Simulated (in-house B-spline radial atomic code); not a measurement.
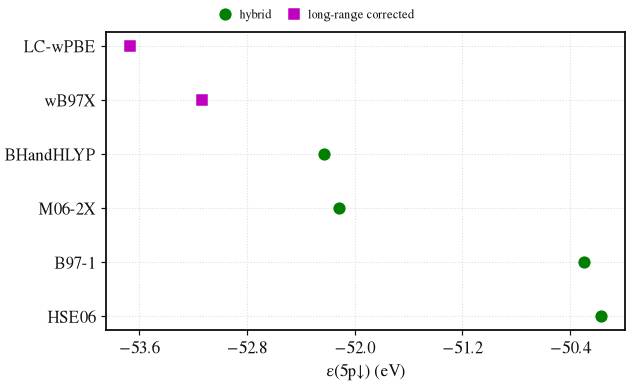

The europium ion Eu³⁺ in the configuration [Xe] 4f6 (high spin). All runs are non-relativistic, spin-polarised and spherical, computed with an in-house B-spline radial code. The plot shows the eigenvalue (eV) of the 5p down orbital by 6 methods.

**Rank the methods.**

The deepest is LC-wPBE (−53.67) and the shallowest HSE06 (−50.17), a spread of 3.50 eV. In order (eV): LC-wPBE (−53.67), wB97X (−53.14), BHandHLYP (−52.23), M06-2X (−52.11), B97-1 (−50.30), HSE06 (−50.17).

Cost: 6 timed runs behind this took 0.72 to 3.8 s of wall time each (median 1.7 s), on one thread (processor not recorded).
